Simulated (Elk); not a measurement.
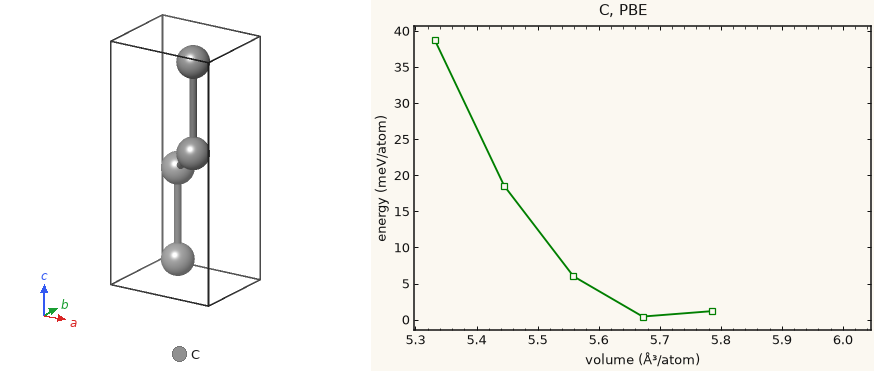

The figure shows the energy against volume for C, space group P6_3/mmc (No. 194). The conventional cell is drawn beside the plot.

Cell as given: a = 2.522 Å, b = 2.522 Å, c = 4.119 Å, α = 90.00°, β = 90.00°, γ = 120.00°; 4 atoms.

Method: all-electron LAPW DFT, no spin polarisation; energies at scaled volumes of the given cell, shape and fractions fixed, counted from the fit's minimum, third-order Birch-Murnaghan fit (Elk 11.2.3 (patched build)). Level: PBE.

k mesh 12×12×7; occupations Fermi–Dirac; smearing width 0.05 eV; potentials APW+lo with extra local orbitals; program settings rgkmax 8.

The points at volume 5.8990 Å³/atom and 6.0124 Å³/atom are left out of the plot. What values does the calculation give there?

```tsv
volume (Å³/atom)	energy (meV/atom)
5.8990	7.68
6.0124	19.43
```

Caveats: basis light for moduli; shape and atomic fractions are frozen while scaling, which makes layered, chain and framework solids too stiff.

Cost: the PBE equation of state behind this (4 atoms in its input) took 7.8 min (wall time) on 4 threads of Intel Xeon 6975P-C (Granite Rapids). Launch command: `OMP_NUM_THREADS=4 elk`. The host was shared, so the time is rough.
